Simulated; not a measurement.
Consider Ga2Se3 (Imm2).

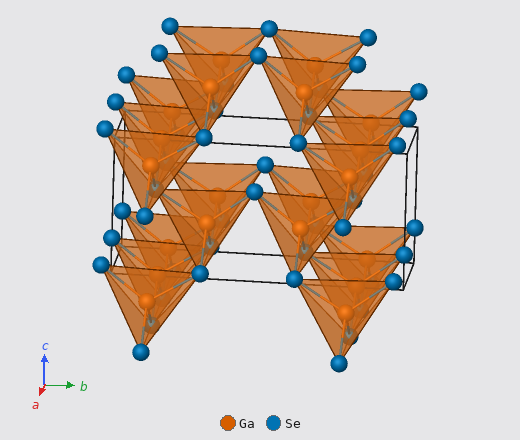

The structure (gallium orange, selenium blue). 2×1×2 conventional cells are drawn. Some periodic images of atoms are drawn too.

Symmetry: Imm2, No. 44, orthorhombic system. Conventional cell: a = 3.857 Å, b = 11.667 Å, c = 5.623 Å, α = 90.00°, β = 90.00°, γ = 90.00°. Ga has 4 Se at 2.34 to 2.46 Å nearest. Nearest to Se lie 3 Ga at 2.45 to 2.46 Å. Nearest to Se lie 2 Ga at 2.34 Å. Farther neighbours and most contacts between anions are not listed.

```cif
data_structure
_symmetry_space_group_name_H-M 'P 1'
_symmetry_Int_Tables_number 1
_cell_length_a 6.7571
_cell_length_b 6.7571
_cell_length_c 6.7571
_cell_angle_alpha 146.830
_cell_angle_beta 60.610
_cell_angle_gamma 130.821
_cell_volume 126.55
loop_
_atom_site_label
_atom_site_type_symbol
_atom_site_fract_x
_atom_site_fract_y
_atom_site_fract_z
_atom_site_occupancy
Ga1 Ga 0.66912 0.00902 0.66010 1
Ga2 Ga 0.34892 0.00902 0.33990 1
Se3 Se 0.39763 0.23643 0.16121 1
Se4 Se 0.07522 0.23643 0.83879 1
Se5 Se 0.75911 0.25911 0.50000 1
```

The cell and positions are those that the Materials Project relaxed with its own functionals (PBE, PBE+U or r2SCAN), kept fixed.

Gaps computed with an electronic-structure code without a self-energy: LDA 0.41 eV and HSE06 1.59 eV.

Q: Estimate the G0W0@LDA gap with 6×6×6 mesh, 1002 empty bands, screening to 230 eV, PAW set soft_1 files.

About 1.54 eV: on its mesh the run moves the gap from 0.41 eV by +1.13 eV. Among the scalar-relativistic levels given, HSE06 is nearest (+0.05 eV). Bands and cutoff are finite, so the gap is not at the basis limit. The miss can reach some tenths of an eV and take either sign; the mesh is an error of its own. The many-body steps are scalar-relativistic: spin-orbit coupling is not in them.

Run times and hardware (Ga2Se3, 5 atoms, cutoff 420 eV), all on 1 × NVIDIA H100 80GB HBM3 (shared by up to 6 runs) with 3 threads of AMD EPYC 7R13 (Zen 3), shared host:

| run | level | k-mesh | empty bands | screening cutoff | frequencies | wall time |
| --- | --- | --- | --- | --- | --- | --- |
| SCF and bands | LDA | 8×8×8 | – | – | – | 15 s |
| G0W0 | LDA | 6×6×6 | 1002 | 230 eV | contour deformation | 16 min |
| SCF and bands | HSE06 | 4×4×4 | – | – | – | 40 s |

[Paths, hosts, dates, memory and timing lines, banners, echoed tables and standing remarks are left out of the program output.]

[Logs are printed without paths, hosts, clocks, repeated set-up lines and the standing remarks that a program may print on its own settings, such as how far it seeks lower states.]

[Runs of the session that timed out or met a known fault of the program may be left out.]

[Cells called generated may have been cut or substituted from an entry of the Crystallography Open Database or the Materials Project.]

[Hosts, paths, dates, database ids (printed as entryN), source tags and the programs' standing remarks are cut or masked in the printed files.]
